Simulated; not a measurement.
**Cu(CO)(NH2) (CH₂CuNO): one molecule under many settings**

Aim: run Cu(CO)(NH2) (CH₂CuNO) under a spread of inputs, and see what each costs and gives.

The runs use an electronic-structure code, Gaussian basis; the settings change from run to run.

**1. The molecule**

An earlier B3LYP-D4/def2-SVP relaxation fixed the geometry.

6 atoms, charge 0, spin multiplicity 1.

Atoms are counted from 1 here; the program's logs count them from 0.

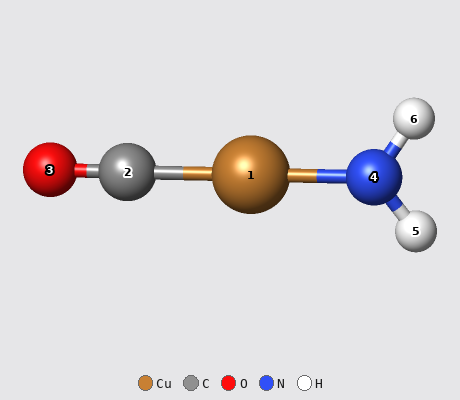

The geometry (copper orange, carbon grey, oxygen red, nitrogen blue, hydrogen white); atoms are numbered from 1 in the order of the file.

**2. RPA/aug-cc-pVDZ**

Set apart from the defaults: coordinates scaled by 0.96.

Input file in.yaml:

```yaml
crystal:
  periodic: [false, false, false]
  atoms:
    - {symbol: Cu, position_ang: [0.053906, 0.049694, 0.283003]}
    - {symbol: C, position_ang: [0.020697, 0.016785, 2.013662]}
    - {symbol: O, position_ang: [-0.035963, -0.037122, 3.103631]}
    - {symbol: N, position_ang: [0.084489, 0.080107, -1.441714]}
    - {symbol: H, position_ang: [0.476284, -0.634680, -1.979955]}
    - {symbol: H, position_ang: [-0.599423, 0.525215, -1.978617]}
basis:
  gaussian: {orbitals: aug-cc-pVDZ}
hamiltonian: {xc: {name: PBE}}
correlation: {method: rpa}
scf: {omitted_lower_state_checks: [starts]}
```

On the command line:

```bash
$ dft run in.yaml --threads 4 --pin off --events-out ev --progress --plain --max-ram 3916MiB
```

The log of the run:

```text
Functional definition: PBE
  name "PBE"
  cite "Perdew, Burke & Ernzerhof, Phys. Rev. Lett. 77, 3865 (1996) doi:10.1103/PhysRevLett.77.3865"
  parent pbe
  parameter kappa = 0.804
  parameter beta = 0.06672455060314922
  exchange = pbe_x(kappa = kappa, mu = beta*pi^2/3)
  correlation = pbe_c(beta = beta)
these checks for a lower state are left out or cut short: starts
1496 factors; integrals over basis functions are off by at most 9.1e-4 eV
mean field evaluation 1: about -49223.7519 eV, gradient 8.4e1 eV
mean field evaluation 2: about -49223.7522 eV, gradient 8.4e1 eV
mean field evaluation 4: about -49230.1073 eV, gradient 7.5e1 eV
mean field evaluation 8: about -49237.9686 eV, gradient 7.3e0 eV
mean field evaluation 16: about -49238.0620 eV, gradient 1.8e-3 eV
mean field -49238.06196189 eV, -1809.4654023424 hartree, gradient 9.8e-6 eV, S^2 0.000000; 0 other end points of the search recorded, 0 dependent functions left out
8 core orbitals not correlated: weight in the atoms' cores, before any rotation towards them, 1.000 or more for the frozen orbitals, at most 0.000 for the correlated occupied ones
reference -49177.47650987 eV, -1807.2389280468 hartree; 18, 18 occupied and 120, 120 virtual orbitals, 1496 factors
Total energy: -49222.65647711 eV, -1808.8992612188 hartree
Checks for a lower state left out: starts
```

It took 4.1 s on 4 threads of Arm Neoverse V2, shared host.

**3. r2SCAN0/def2-SVPD**

This run has finite nuclei.

Input file in.yaml:

```yaml
crystal:
  periodic: [false, false, false]
  atoms:
    - {symbol: Cu, position_ang: [0.056152, 0.051764, 0.294794]}
    - {symbol: C, position_ang: [0.021560, 0.017485, 2.097564]}
    - {symbol: O, position_ang: [-0.037462, -0.038669, 3.232949]}
    - {symbol: N, position_ang: [0.088010, 0.083445, -1.501785]}
    - {symbol: H, position_ang: [0.496129, -0.661125, -2.062453]}
    - {symbol: H, position_ang: [-0.624399, 0.547099, -2.061059]}
basis:
  gaussian: {orbitals: def2-SVPD, nuclear_model: gaussian}
hamiltonian: {xc: {name: r2SCAN0}}
scf: {omitted_lower_state_checks: [starts]}
output: {forces: true}
```

The command is unchanged.

The log of the run (excerpt; [...] marks lines left out):

```text
Functional definition: r2SCAN0
  name "r2SCAN0"
  cite "Bursch, Neugebauer, Ehlert & Grimme, J. Chem. Phys. 156, 134105 (2022) doi:10.1063/5.0086040"
  cite "Furness, Kaplan, Ning, Perdew & Sun, J. Phys. Chem. Lett. 11, 8208 (2020) doi:10.1021/acs.jpclett.0c02405"
  cite "Furness, Kaplan, Ning, Perdew & Sun, J. Phys. Chem. Lett. 11, 9248 (2020) doi:10.1021/acs.jpclett.0c03077"
  parent r2scan
[...]
1140 factors; integrals over basis functions are off by at most 1.2e-3 eV
[...]
mean field -49233.14994461 eV, -1809.2848890369 hartree, gradient 7.8e-5 eV, S^2 0.000000; 0 other end points of the search recorded, 0 dependent functions left out
[...]
reference -49233.14996042 eV, -1809.2848896177 hartree; 26, 26 occupied and 87, 87 virtual orbitals, 1140 factors
Total energy: -49233.14996042 eV, -1809.2848896177 hartree
Atom 0 at     0.056152     0.051764     0.294794 Å, force     0.055787     0.051532     0.201792 eV/Å
Atom 1 at     0.021560     0.017485     2.097564 Å, force    -0.112172    -0.105444     1.094443 eV/Å
Atom 2 at    -0.037462    -0.038669     3.232949 Å, force     0.092580     0.087493    -1.282891 eV/Å
Atom 3 at     0.088010     0.083445    -1.501785 Å, force    -0.220167    -0.203942    -0.342010 eV/Å
Atom 4 at     0.496129    -0.661125    -2.062453 Å, force    -0.115268     0.308671     0.164591 eV/Å
Atom 5 at    -0.624399     0.547099    -2.061059 Å, force     0.299239    -0.138310     0.164075 eV/Å
Dipole moment:    -0.060735    -0.056802     0.396612 e Å
Checks for a lower state left out: starts
```

Run time: 2.9 s. Hardware: 4 threads of Arm Neoverse V2, shared host.

Largest force 1.289 eV/Å, dipole 1.95 D.

**4. CAM-B3LYP/cc-pVDZ**

This run has density fitting with def2-universal-jkfit, finite nuclei, a point charge of -1.00 e beside it, D4 dispersion.

Edit in.yaml of step 3 so:

```diff
@@ -10,4 +10,4 @@
 basis:
-  gaussian: {orbitals: def2-SVPD, nuclear_model: gaussian}
-hamiltonian: {xc: {name: r2SCAN0}}
+  gaussian: {orbitals: cc-pVDZ, fitting: {mean_field: def2-universal-jkfit}, nuclear_model: gaussian, point_charges: [{charge: -1.00, position_ang: [3.735, -0.760, -0.564]}]}
+hamiltonian: {xc: {name: CAM-B3LYP}, dispersion: d4}
 scf: {omitted_lower_state_checks: [starts]}
```

The command is unchanged.

The log of the run (excerpt; [...] marks lines left out):

```text
Functional definition: CAM-B3LYP
  name "CAM-B3LYP"
  cite "Yanai, Tew & Handy, Chem. Phys. Lett. 393, 51 (2004) doi:10.1016/j.cplett.2004.06.011"
  cite "Iikura, Tsuneda, Yanai & Hirao, J. Chem. Phys. 115, 3540 (2001) doi:10.1063/1.1383587"
  cite "Becke, Phys. Rev. A 38, 3098 (1988) doi:10.1103/PhysRevA.38.3098"
  cite "Lee, Yang & Parr, Phys. Rev. B 37, 785 (1988) doi:10.1103/PhysRevB.37.785"
  cite "Vosko, Wilk & Nusair, Can. J. Phys. 58, 1200 (1980) doi:10.1139/p80-159"
[...]
  # Exact exchange under (alpha + beta erf(omega r))/r, Becke's under what is left of 1/r.
[...]
529 factors; integrals over basis functions are off by at most 1.8e-1 eV
529 factors; integrals over basis functions are off by at most 9.2e-7 eV
[...]
mean field -49250.05002245 eV, -1809.9059554422 hartree, gradient 1.5e-5 eV, S^2 0.000000; 0 other end points of the search recorded, 0 dependent functions left out
[...]
reference -49250.05013753 eV, -1809.9059596712 hartree; 26, 26 occupied and 69, 69 virtual orbitals, 529 factors
Total energy: -49250.12994004 eV, -1809.9088923593 hartree
Atom 0 at     0.056152     0.051764     0.294794 Å, force     0.381236    -0.156029    -0.134701 eV/Å
Atom 1 at     0.021560     0.017485     2.097564 Å, force    -0.017164     0.034540    -0.118183 eV/Å
Atom 2 at    -0.037462    -0.038669     3.232949 Å, force     0.032697     0.009353    -0.171731 eV/Å
Atom 3 at     0.088010     0.083445    -1.501785 Å, force    -0.585695     0.121446     0.224169 eV/Å
Atom 4 at     0.496129    -0.661125    -2.062453 Å, force     0.277954     0.091511     0.145382 eV/Å
Atom 5 at    -0.624399     0.547099    -2.061059 Å, force    -0.015587    -0.037086    -0.061503 eV/Å
Dipole moment:     0.186589    -0.100671     0.234743 e Å
Checks for a lower state left out: starts
```

It took 1.3 s on 4 threads of Arm Neoverse V2, shared host.

Largest force 0.639 eV/Å, dipole 1.52 D.

**5. PBE0-DH/def2-SVP**

Edit in.yaml of step 4 so:

```diff
@@ -10,5 +10,3 @@
 basis:
-  gaussian: {orbitals: cc-pVDZ, fitting: {mean_field: def2-universal-jkfit}, nuclear_model: gaussian, point_charges: [{charge: -1.00, position_ang: [3.735, -0.760, -0.564]}]}
-hamiltonian: {xc: {name: CAM-B3LYP}, dispersion: d4}
-scf: {omitted_lower_state_checks: [starts]}
-output: {forces: true}
+  gaussian: {orbitals: def2-SVP}
+hamiltonian: {xc: {name: PBE0-DH}}
```

Launched as before.

The log of the run (excerpt; [...] marks lines left out):

```text
Functional definition: PBE0-DH
  name "PBE0-DH"
  cite "Brémond & Adamo, J. Chem. Phys. 135, 024106 (2011) doi:10.1063/1.3604569"
  cite "Perdew, Burke & Ernzerhof, Phys. Rev. Lett. 77, 3865 (1996) doi:10.1103/PhysRevLett.77.3865"
[...]
870 factors; integrals over basis functions are off by at most 9.3e-4 eV
[...]
mean field -49218.29977719 eV, -1808.7391554500 hartree, gradient 3.2e-6 eV, S^2 0.000000; 2 other end points of the search recorded, 0 dependent functions left out
8 core orbitals not correlated: weight in the atoms' cores, before any rotation towards them, 1.000 or more for the frozen orbitals, at most 0.000 for the correlated occupied ones
reference -49218.29979893 eV, -1808.7391562489 hartree; 18, 18 occupied and 57, 57 virtual orbitals, 870 factors
second order -31.66239175 eV of doubles, -0.00000000 eV of singles
Total energy: -49222.25759790 eV, -1808.8846026783 hartree
```

Run time: 2.3 s. Hardware: 4 threads of Arm Neoverse V2, shared host.

**6. The runs in one table**

| level | charge | multiplicity | geometry | functions | energy (eV) | time |
| --- | --- | --- | --- | --- | --- | --- |
| RPA/aug-cc-pVDZ | 0 | 1 | scaled | 146 | -49222.656 | 4.1 s |
| r2SCAN0/def2-SVPD | 0 | 1 | relaxed | 113 | -49233.150 | 2.9 s |
| CAM-B3LYP/cc-pVDZ | 0 | 1 | relaxed, point charge | 95 | -49250.130 | 1.3 s |
| PBE0-DH/def2-SVP | 0 | 1 | relaxed | 83 | -49222.258 | 2.3 s |

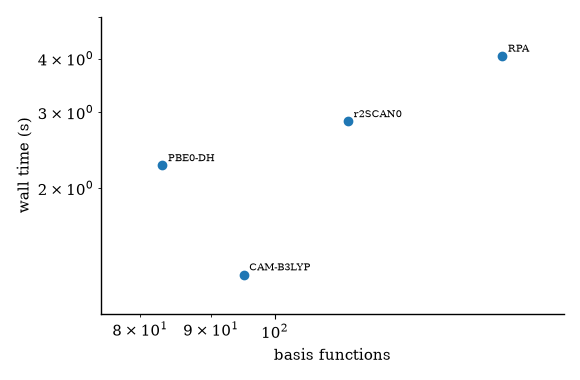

Wall time against the number of basis functions (shared host).

**7. What came out**

| quantity | value |
| --- | --- |
| runs | 4 |
| quickest | CAM-B3LYP/cc-pVDZ, 1.3 s |
| slowest | RPA/aug-cc-pVDZ, 4.1 s |
| spread of total energies, same state and geometry | 10.9 eV |

**Reading.** RPA/aug-cc-pVDZ took 3 times as long as CAM-B3LYP/cc-pVDZ. The jobs differ in tasks and options as well as level. Total energies at one charge and spin differ by 11 eV between levels, so only differences within one level mean anything. At the B3LYP-D4/def2-SVP geometry and in the same state, the sound runs without point charges leave forces up to 1.29 eV/Å (r2SCAN0/def2-SVPD).
